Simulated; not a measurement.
**Run report: AlC, geometry relaxation (part 1 of 2)**

- system: AlC (4 atoms in the cell)
- method: DFT PBE, scalar-relativistic, plane waves, PAW, no spin polarisation

The structure was made by swapping elements on the sites of another compound; it need not be a known phase. It belongs to a series of runs on one base structure; here: N -> C on all its sites, cell and atoms relaxed.

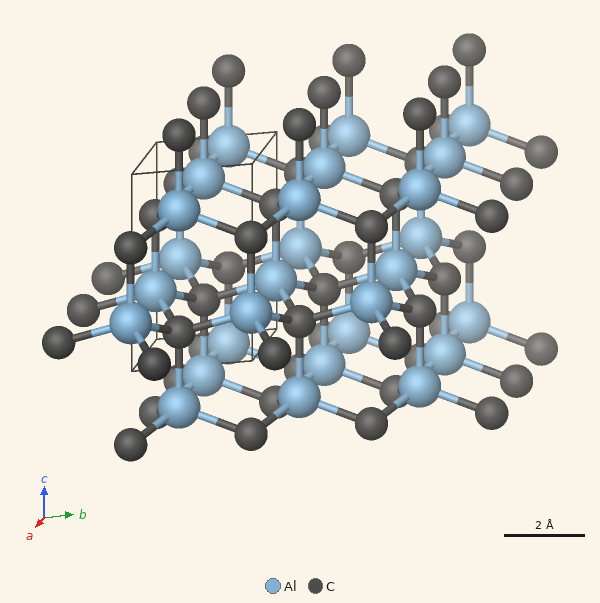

The structure as given in the input (ball-and-stick view of the cell of the calculation, repeated 3 × 3 × 1, seen slightly off an axis; bonded neighbours outside the cell are drawn too).

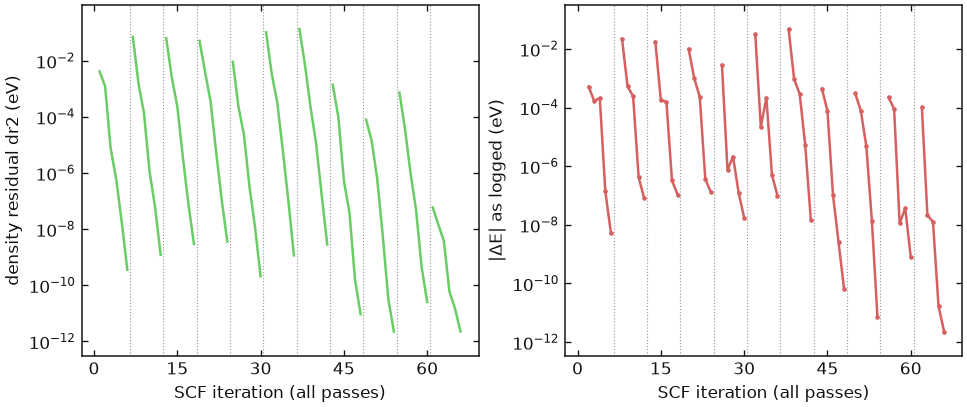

Convergence of the self-consistent field: density residual dr2 and size of the energy change against the SCF iteration. The dotted lines part the SCF passes of the relaxation: geometry steps, rejected trials and re-solves on a re-selected basis. The 11 passes take 6 iterations each, 66 in all.

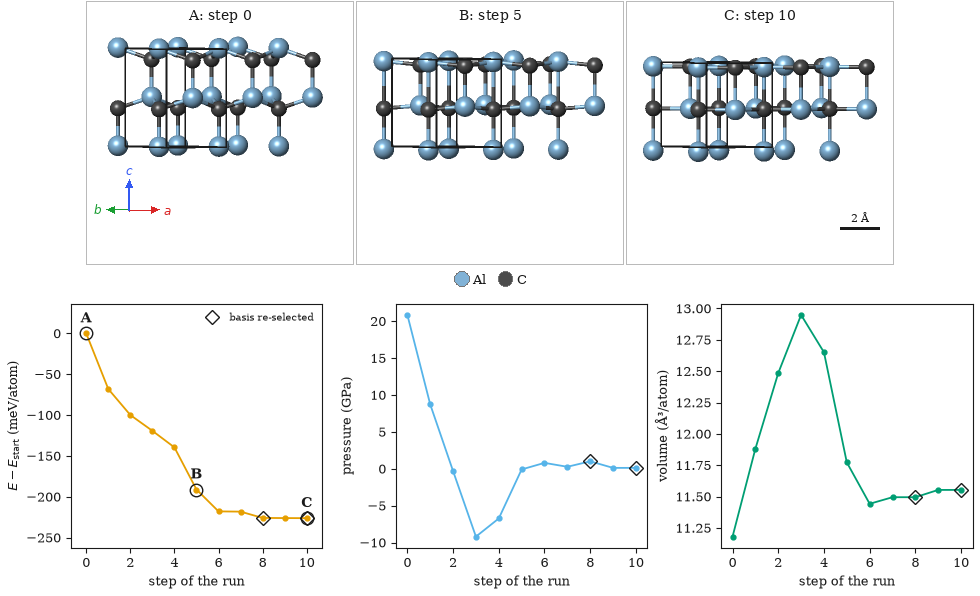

Frames of the relaxation (ball-and-stick view of the cell of the calculation, repeated 3 × 2 × 1, seen at an oblique angle) above the curves, on which the letters mark them (the first geometry is step 0 here and step 1 in the log).

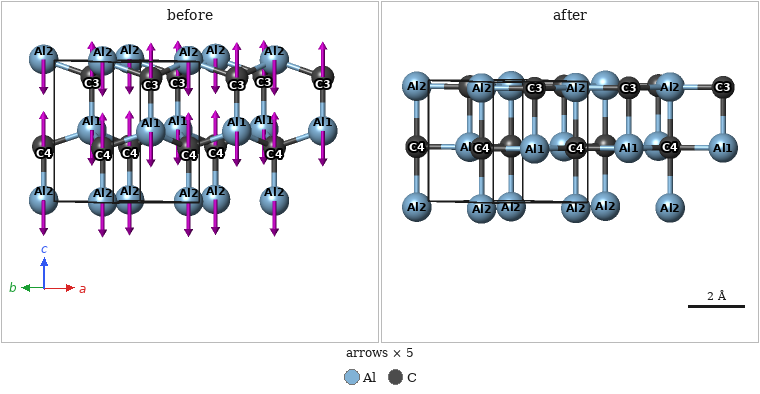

Before (left) and after (right) the relaxation, at one scale (ball-and-stick view of the cell of the calculation, repeated 3 × 2 × 1, seen at an oblique angle). The pink arrows give the displacements (without the part carried along by the change of the cell), magnified 5 times. The energy falls by 226 meV per atom in 8 geometry steps. The largest force component goes from 0.2 to under 0.0001 eV/Å. The pressure goes from 20.85 to 0.13 GPa. 1 further SCF at an unchanged geometry re-selected the plane-wave basis for the new cell. The largest moves relative to the cell, 0.26 Å, are those of Al1, Al2, C3 and C4. By element the largest moves are Al 0.26 Å, C 0.26 Å. The drawn cell changes as follows: a = b 3.182 → 3.492 Å (+9.7 %), c 5.101 → 4.376 Å (−14.2 %); the volume changes by +3.3 %. Among the contacts that change: Al1–C3 3.155 → 2.188 Å, Al1–C4 1.934 → 2.016 Å. New bonds form: Al1–C3 (3.15 → 2.19 Å), Al2–C4 (3.15 → 2.19 Å). Among the angles that change: Al1–C3–Al2 108.2° → 90.0°, C3–Al1–C4 108.2° → 90.0°, C4–Al1–C4 110.7° → 120.0°. The space group (tolerance 0.01 Å) goes from P6_3mc (No. 186) to P6_3/mmc (No. 194). The energy change given includes the shifts at the re-selections in mid-walk, which come without any move. A last SCF at the same geometry on a re-selected plane-wave basis shifts the energy by −0.1 meV per atom. (Atoms are counted from 1 in the order of the input.)

The input that produced these results follows, with the program's output.

Input:
```yaml
crystal:
  lattice:
    - [3.181841377, 0.0, 0.0]
    - [-1.5909206885, 2.7555554633, 0.0]
    - [0.0, 0.0, 5.1008162176]
  atoms:
    - { symbol: Al, position: [0.6666666667, 0.3333333333, 0.4992342259] }
    - { symbol: Al, position: [0.3333333333, 0.6666666667, 0.9992342259] }
    - { symbol: C, position: [0.6666666667, 0.3333333333, 0.8807657741] }
    - { symbol: C, position: [0.3333333333, 0.6666666667, 0.3807657741] }
basis:
  ecutwfc: 420
kpoints:
  mp_grid: { grid: [6, 6, 4] }
hamiltonian:
  xc: pbe
scf:
  occupations: { method: gaussian, width: 0.1 }
output:
  forces: true
  stress: true
  eigenvalues: true
relax:
  adjacent_minimum: "off"
  f_tol: 0.05
  max_steps: 60
  cell: { stress_tol: 0.5 }
```

Command:
```bash
dft run input.yaml --threads 1 --pin off --max-ram 2560MiB --backend cpu --events-out ev --progress --plain --runs-dir out
```

The program's output:
```
Engine: dft, aarch64-unknown-linux-gnu
Pseudopotentials: kind: paw
Pseudopotential: Al, paw, valence charge 3, recommended cutoff 420 eV (normal), Al.paw
Pseudopotential: C, paw, valence charge 4, recommended cutoff 420 eV (normal), C.paw
Functional definition: PBE
  parameter kappa = 0.804
  parameter beta = 0.06672455060314922
  exchange = pbe_x(kappa = kappa, mu = beta*pi^2/3)
  correlation = pbe_c(beta = beta)
Crystal: 4 atoms, lattice volume = 44.723 Å³
Basis set: ecut = 420 eV, 857 PW (Γ), exchange–correlation on 48×48×72 points (8 copies of the dense FFT grid, shifted against one another)
Bands: 11, of which v1, the nominal top of the filled ones, is band 7 counted from 1 (6 counted from 0)
Symmetry: 12 space group operations
Space group: P63mc (ITA 186), of the structure as read, at distance tolerance 3.5e-5 Å
k-points: 21 of 144 (time reversal used)
Non-local potential: Al, projectors of the file, l = 0: 2, l = 1: 2, l = 2: 1
Non-local potential: C, projectors of the file, l = 0: 2, l = 1: 2, l = 2: 1
PAW form: soft (Blöchl's): semilocal exchange-correlation on the pseudo side does not see the compensation charge
PAW one-centre angular grid: Al, 110 points (default); XC on 64 Gauss nodes
PAW one-centre angular grid: C, 110 points (default); XC on 64 Gauss nodes
Initial density: superposition of atomic densities (neutral atoms: chi_scale 0, normalization atom), corrected by the library's trained network
Initial wavefunctions: pseudopotential atomic-orbital guess
Functional: x = pbe(κ = 0.804, μ = 0.2195149727645171), c = pbe(β = 0.06672455060314922)
SCF iter   1: F=—  HF=-1574.030849 eV  |F-HF|=—  |Δ(HF+E_count)|=         —  Δρ=3.54e-3  dr2=4.16e-3  ethr=1.77e-3  ⟨swp⟩=5.3  Hψ=1579  notcnv=0
preconditioner: auto → none  [metal: Δε(μ)=0.028 eV  Ē_g=10.311 eV  σ=0.100 eV  W_gap=0.16  n_scr=2 (ndim 8)  ℏωp=20.8 eV  f_vac=0.000  D(μ)=4.12/eV (n_scr^D=42)  sad-step TF]
SCF iter   2: F=—  HF=-1574.030333 eV  |F-HF|=—  |Δ(HF+E_count)|=   5.16e-4  Δρ=1.82e-3  dr2=1.24e-3  ethr=2.97e-5  ⟨swp⟩=1.0  Hψ=402  notcnv=0
SCF iter   3: F=—  HF=-1574.030167 eV  |F-HF|=—  |Δ(HF+E_count)|=   1.66e-4  Δρ=1.84e-4  dr2=7.51e-6  ethr=8.83e-6  ⟨swp⟩=2.2  Hψ=368  notcnv=0
SCF iter   4: F=—  HF=-1574.029955 eV  |F-HF|=—  |Δ(HF+E_count)|=   2.12e-4  Δρ=3.66e-5  dr2=6.02e-7  ethr=5.37e-8  ⟨swp⟩=2.4  Hψ=372  notcnv=0
iter 5 did not close the SCF: its close was put off for the readings that it lacked (scf_convergence_deferred on its scf_iter line)
SCF iter   5: F=-1574.029955 eV  HF=-1574.029955 eV  |F-HF|=6.55e-11  |Δ(HF+E_count)|=   1.39e-7  Δρ=6.81e-6  dr2=1.74e-8  ethr=4.30e-9  ⟨swp⟩=2.1  Hψ=359  notcnv=0
SCF iter   6: F=-1574.029955 eV  HF=-1574.029955 eV  |F-HF|=7.96e-10  |Δ(HF+E_count)|=   5.32e-9  Δρ=1.17e-6  dr2=3.57e-10  ethr=1.24e-10  ⟨swp⟩=2.5  Hψ=816  notcnv=0
SCF 1 converged in 6 iterations: F = -1574.029955 eV  dr2 = 3.57e-10
  greatest PAW one-centre occupation: 0.688 electrons in one spin orbital (limit 2), on the C atom at site 3 (counted from 0), in its partial waves of l = 0
relax step   1: F+E_penalty+E_count = -1574.02995523 eV  Δ(F+E_penalty+E_count) = +0.000e0 eV  max|allowed force component| = 1.983e-1 eV/Å  Δτ_max = 0.0000 Å  P = +20.852 GPa  Ω = 44.723 Å³  (6 SCF iters, dr2 threshold 1.00e-7 eV, accepted)
Crystal: 4 atoms, lattice volume = 47.526 Å³
Basis set: ecut = 420 eV, 953 PW (Γ), exchange–correlation on 48×48×72 points (8 copies of the dense FFT grid, shifted against one another)
Initial density: handed on by an earlier stage of this run
Initial wavefunctions: those handed on with the density
iter 1 solved again at ethr=5.01e-4 eV; its pass at ethr=3.10e-3 eV (dr2=7.01e-2 eV) is discarded
SCF iter   1: F=—  HF=-1574.325044 eV  |F-HF|=—  |Δ(HF+E_count)|=         —  Δρ=1.08e-2  dr2=7.05e-2  ethr=5.01e-4  ⟨swp⟩=1.0  Hψ=1755  notcnv=0
preconditioner: auto → none  [metal: Δε(μ)=0.070 eV  Ē_g=10.019 eV  σ=0.100 eV  W_gap=0.36  n_scr=8 (ndim 8)  ℏωp=20.2 eV  f_vac=0.000  D(μ)=5.43/eV (n_scr^D=72)]
SCF iter   2: F=—  HF=-1574.302737 eV  |F-HF|=—  |Δ(HF+E_count)|=   2.23e-2  Δρ=1.84e-3  dr2=1.61e-3  ethr=5.01e-4  ⟨swp⟩=2.0  Hψ=407  notcnv=0
SCF iter   3: F=—  HF=-1574.302208 eV  |F-HF|=—  |Δ(HF+E_count)|=   5.29e-4  Δρ=6.48e-4  dr2=1.36e-4  ethr=1.15e-5  ⟨swp⟩=2.2  Hψ=363  notcnv=0
SCF iter   4: F=—  HF=-1574.301963 eV  |F-HF|=—  |Δ(HF+E_count)|=   2.45e-4  Δρ=6.50e-5  dr2=1.15e-6  ethr=9.74e-7  ⟨swp⟩=2.8  Hψ=396  notcnv=0
iter 5 did not close the SCF: its close was put off for the readings that it lacked (scf_convergence_deferred on its scf_iter line)
SCF iter   5: F=-1574.301964 eV  HF=-1574.301963 eV  |F-HF|=6.74e-8  |Δ(HF+E_count)|=   4.11e-7  Δρ=1.56e-5  dr2=6.01e-8  ethr=8.24e-9  ⟨swp⟩=2.6  Hψ=382  notcnv=0
SCF iter   6: F=-1574.301964 eV  HF=-1574.301964 eV  |F-HF|=5.23e-12  |Δ(HF+E_count)|=   8.11e-8  Δρ=1.71e-6  dr2=1.22e-9  ethr=4.29e-10  ⟨swp⟩=2.0  Hψ=808  notcnv=0
the search or the solves at the SCF's close seem to have found levels that the self-consistency loop had missed (the run counts 1). By its estimate they hold under 1e-12 electrons; where the run keeps them, the occupations were computed again with them
SCF 2 converged in 6 iterations: F = -1574.301964 eV  dr2 = 1.22e-9
  greatest PAW one-centre occupation: 0.681 electrons in one spin orbital (limit 2), on the C atom at site 3 (counted from 0), in its partial waves of l = 0
relax step   2: F+E_penalty+E_count = -1574.30196354 eV  Δ(F+E_penalty+E_count) = -2.720e-1 eV  max|allowed force component| = 2.905e-1 eV/Å  Δτ_max = 0.0110 Å  P = +8.725 GPa  Ω = 47.526 Å³  energy of the carried Pulay correction = -4.408e-3 eV  (6 SCF iters, dr2 threshold 4.00e-7 eV, accepted)
Crystal: 4 atoms, lattice volume = 49.940 Å³
iter 1 solved again at ethr=4.60e-4 eV; its pass at ethr=3.10e-3 eV (dr2=6.44e-2 eV) is discarded
SCF iter   1: F=—  HF=-1574.447499 eV  |F-HF|=—  |Δ(HF+E_count)|=         —  Δρ=1.21e-2  dr2=6.41e-2  ethr=4.60e-4  ⟨swp⟩=1.0  Hψ=1787  notcnv=0
preconditioner: auto → none  [metal: Δε(μ)=0.014 eV  Ē_g=9.615 eV  σ=0.100 eV  W_gap=0.08  n_scr=8 (ndim 8)  ℏωp=19.7 eV  f_vac=0.000  D(μ)=4.69/eV (n_scr^D=54)]
SCF iter   2: F=—  HF=-1574.429784 eV  |F-HF|=—  |Δ(HF+E_count)|=   1.77e-2  Δρ=3.23e-3  dr2=2.59e-3  ethr=4.58e-4  ⟨swp⟩=2.3  Hψ=384  notcnv=0
SCF iter   3: F=—  HF=-1574.429607 eV  |F-HF|=—  |Δ(HF+E_count)|=   1.77e-4  Δρ=9.73e-4  dr2=2.37e-4  ethr=1.85e-5  ⟨swp⟩=1.4  Hψ=267  notcnv=0
SCF iter   4: F=—  HF=-1574.429450 eV  |F-HF|=—  |Δ(HF+E_count)|=   1.58e-4  Δρ=1.16e-4  dr2=3.70e-6  ethr=1.69e-6  ⟨swp⟩=2.0  Hψ=362  notcnv=0
iter 5 did not close the SCF: its close was put off for the readings that it lacked (scf_convergence_deferred on its scf_iter line)
SCF iter   5: F=-1574.429450 eV  HF=-1574.429450 eV  |F-HF|=9.09e-8  |Δ(HF+E_count)|=   3.25e-7  Δρ=1.77e-5  dr2=7.85e-8  ethr=2.64e-8  ⟨swp⟩=2.5  Hψ=387  notcnv=0
SCF iter   6: F=-1574.429450 eV  HF=-1574.429450 eV  |F-HF|=1.21e-11  |Δ(HF+E_count)|=   1.08e-7  Δρ=2.60e-6  dr2=2.96e-9  ethr=5.61e-10  ⟨swp⟩=2.0  Hψ=820  notcnv=0
SCF 3 converged in 6 iterations: F = -1574.429450 eV  dr2 = 2.96e-9
  greatest PAW one-centre occupation: 0.676 electrons in one spin orbital (limit 2), on the C atom at site 3 (counted from 0), in its partial waves of l = 0
relax step   3: F+E_penalty+E_count = -1574.42945000 eV  Δ(F+E_penalty+E_count) = -1.275e-1 eV  max|allowed force component| = 4.959e-1 eV/Å  Δτ_max = 0.0280 Å  P = -0.309 GPa  Ω = 49.940 Å³  energy of the carried Pulay correction = -7.995e-3 eV  (6 SCF iters, dr2 threshold 4.00e-7 eV, accepted)
Crystal: 4 atoms, lattice volume = 51.795 Å³
Basis set: ecut = 420 eV, 983 PW (Γ), exchange–correlation on 48×48×72 points (8 copies of the dense FFT grid, shifted against one another)
iter 1 solved again at ethr=3.70e-4 eV; its pass at ethr=3.10e-3 eV (dr2=5.18e-2 eV) is discarded
SCF iter   1: F=—  HF=-1574.515461 eV  |F-HF|=—  |Δ(HF+E_count)|=         —  Δρ=1.05e-2  dr2=5.12e-2  ethr=3.70e-4  ⟨swp⟩=1.0  Hψ=1859  notcnv=0
preconditioner: auto → none  [metal: Δε(μ)=0.117 eV  Ē_g=9.514 eV  σ=0.100 eV  W_gap=0.49  n_scr=8 (ndim 8)  ℏωp=19.3 eV  f_vac=0.000  D(μ)=2.40/eV (n_scr^D=22)]
SCF iter   2: F=—  HF=-1574.505562 eV  |F-HF|=—  |Δ(HF+E_count)|=   9.90e-3  Δρ=3.88e-3  dr2=4.03e-3  ethr=3.66e-4  ⟨swp⟩=2.9  Hψ=399  notcnv=0
SCF iter   3: F=—  HF=-1574.506575 eV  |F-HF|=—  |Δ(HF+E_count)|=   1.01e-3  Δρ=1.24e-3  dr2=3.45e-4  ethr=2.88e-5  ⟨swp⟩=2.0  Hψ=375  notcnv=0
SCF iter   4: F=—  HF=-1574.506809 eV  |F-HF|=—  |Δ(HF+E_count)|=   2.34e-4  Δρ=1.17e-4  dr2=5.45e-6  ethr=2.47e-6  ⟨swp⟩=2.0  Hψ=379  notcnv=0
iter 5 did not close the SCF: its close was put off for the readings that it lacked (scf_convergence_deferred on its scf_iter line)
SCF iter   5: F=-1574.506809 eV  HF=-1574.506809 eV  |F-HF|=1.14e-7  |Δ(HF+E_count)|=   3.64e-7  Δρ=2.01e-5  dr2=1.09e-7  ethr=3.90e-8  ⟨swp⟩=2.0  Hψ=339  notcnv=0
SCF iter   6: F=-1574.506809 eV  HF=-1574.506809 eV  |F-HF|=6.04e-9  |Δ(HF+E_count)|=   1.31e-7  Δρ=3.40e-6  dr2=3.62e-9  ethr=7.76e-10  ⟨swp⟩=2.0  Hψ=829  notcnv=0
SCF 4 converged in 6 iterations: F = -1574.506809 eV  dr2 = 3.62e-9
  greatest PAW one-centre occupation: 0.672 electrons in one spin orbital (limit 2), on the C atom at site 3 (counted from 0), in its partial waves of l = 0
relax step   4: F+E_penalty+E_count = -1574.50680947 eV  Δ(F+E_penalty+E_count) = -7.736e-2 eV  max|allowed force component| = 5.180e-1 eV/Å  Δτ_max = 0.0771 Å  P = -9.191 GPa  Ω = 51.795 Å³  energy of the carried Pulay correction = -1.063e-2 eV  (6 SCF iters, dr2 threshold 4.00e-7 eV, accepted)
Crystal: 4 atoms, lattice volume = 50.603 Å³
iter 1 solved again at ethr=6.16e-5 eV; its pass at ethr=3.10e-3 eV (dr2=8.62e-3 eV) is discarded
SCF iter   1: F=—  HF=-1574.590850 eV  |F-HF|=—  |Δ(HF+E_count)|=         —  Δρ=4.10e-3  dr2=9.23e-3  ethr=6.16e-5  ⟨swp⟩=1.0  Hψ=1586  notcnv=0
preconditioner: auto → none  [metal: Δε(μ)=0.041 eV  Ē_g=9.636 eV  σ=0.100 eV  W_gap=0.22  n_scr=8 (ndim 8)  ℏωp=19.5 eV  f_vac=0.000  D(μ)=2.83/eV (n_scr^D=22)]
SCF iter   2: F=—  HF=-1574.588006 eV  |F-HF|=—  |Δ(HF+E_count)|=   2.84e-3  Δρ=8.18e-4  dr2=2.39e-4  ethr=6.16e-5  ⟨swp⟩=2.2  Hψ=361  notcnv=0
SCF iter   3: F=—  HF=-1574.588006 eV  |F-HF|=—  |Δ(HF+E_count)|=   7.39e-7  Δρ=2.73e-4  dr2=2.30e-5  ethr=1.70e-6  ⟨swp⟩=2.0  Hψ=372  notcnv=0
iter 4 did not close the SCF: its close was put off for the readings that it lacked (scf_convergence_deferred on its scf_iter line)
SCF iter   4: F=-1574.588008 eV  HF=-1574.588008 eV  |F-HF|=5.95e-8  |Δ(HF+E_count)|=   2.13e-6  Δρ=3.08e-5  dr2=3.20e-7  ethr=1.64e-7  ⟨swp⟩=2.1  Hψ=379  notcnv=0
iter 5 did not close the SCF: its close was put off for the readings that it lacked (scf_convergence_deferred on its scf_iter line)
SCF iter   5: F=-1574.588008 eV  HF=-1574.588008 eV  |F-HF|=1.50e-8  |Δ(HF+E_count)|=   1.23e-7  Δρ=6.61e-6  dr2=1.17e-8  ethr=2.28e-9  ⟨swp⟩=2.6  Hψ=387  notcnv=0
SCF iter   6: F=-1574.588008 eV  HF=-1574.588008 eV  |F-HF|=2.66e-10  |Δ(HF+E_count)|=   1.73e-8  Δρ=7.40e-7  dr2=2.09e-10  ethr=8.39e-11  ⟨swp⟩=1.5  Hψ=704  notcnv=0
SCF 5 converged in 6 iterations: F = -1574.588008 eV  dr2 = 2.09e-10
  greatest PAW one-centre occupation: 0.673 electrons in one spin orbital (limit 2), on the C atom at site 3 (counted from 0), in its partial waves of l = 0
relax step   5: F+E_penalty+E_count = -1574.58800802 eV  Δ(F+E_penalty+E_count) = -8.120e-2 eV  max|allowed force component| = 4.828e-1 eV/Å  Δτ_max = 0.0113 Å  P = -6.727 GPa  Ω = 50.603 Å³  energy of the carried Pulay correction = -8.950e-3 eV  (6 SCF iters, dr2 threshold 4.00e-7 eV, accepted)
Crystal: 4 atoms, lattice volume = 47.091 Å³
Basis set: ecut = 420 eV, 927 PW (Γ), exchange–correlation on 48×48×72 points (8 copies of the dense FFT grid, shifted against one another)
iter 1 solved again at ethr=7.34e-4 eV; its pass at ethr=3.10e-3 eV (dr2=1.03e-1 eV) is discarded
SCF iter   1: F=—  HF=-1574.825722 eV  |F-HF|=—  |Δ(HF+E_count)|=         —  Δρ=1.51e-2  dr2=1.03e-1  ethr=7.34e-4  ⟨swp⟩=1.0  Hψ=1789  notcnv=0
preconditioner: auto → none  [metal: Δε(μ)=0.039 eV  Ē_g=10.154 eV  σ=0.100 eV  W_gap=0.21  n_scr=8 (ndim 8)  ℏωp=20.2 eV  f_vac=0.000  D(μ)=2.50/eV (n_scr^D=22)]
SCF iter   2: F=—  HF=-1574.794039 eV  |F-HF|=—  |Δ(HF+E_count)|=   3.17e-2  Δρ=3.78e-3  dr2=3.42e-3  ethr=7.33e-4  ⟨swp⟩=2.4  Hψ=425  notcnv=0
SCF iter   3: F=—  HF=-1574.794017 eV  |F-HF|=—  |Δ(HF+E_count)|=   2.20e-5  Δρ=1.35e-3  dr2=3.28e-4  ethr=2.44e-5  ⟨swp⟩=2.1  Hψ=371  notcnv=0
SCF iter   4: F=—  HF=-1574.794234 eV  |F-HF|=—  |Δ(HF+E_count)|=   2.17e-4  Δρ=1.45e-4  dr2=6.44e-6  ethr=2.34e-6  ⟨swp⟩=2.0  Hψ=380  notcnv=0
iter 5 did not close the SCF: its close was put off for the readings that it lacked (scf_convergence_deferred on its scf_iter line)
SCF iter   5: F=-1574.794234 eV  HF=-1574.794234 eV  |F-HF|=8.21e-8  |Δ(HF+E_count)|=   5.04e-7  Δρ=2.11e-5  dr2=1.01e-7  ethr=4.60e-8  ⟨swp⟩=2.6  Hψ=384  notcnv=0
SCF iter   6: F=-1574.794234 eV  HF=-1574.794234 eV  |F-HF|=8.46e-11  |Δ(HF+E_count)|=   9.91e-8  Δρ=1.96e-6  dr2=1.16e-9  ethr=7.21e-10  ⟨swp⟩=2.1  Hψ=818  notcnv=0
the search or the solves at the SCF's close seem to have found levels that the self-consistency loop had missed (the run counts 1). By its estimate they hold under 1e-12 electrons; where the run keeps them, the occupations were computed again with them
SCF 6 converged in 6 iterations: F = -1574.794234 eV  dr2 = 1.16e-9
  greatest PAW one-centre occupation: 0.677 electrons in one spin orbital (limit 2), on the C atom at site 3 (counted from 0), in its partial waves of l = 0
```

Cost: the PBE cell relaxation behind this (4 atoms in its input) took 16 s on one thread of Arm Neoverse V1, with a peak memory of 0.29 GiB. The host was shared, so the time is rough. The program was a development build.
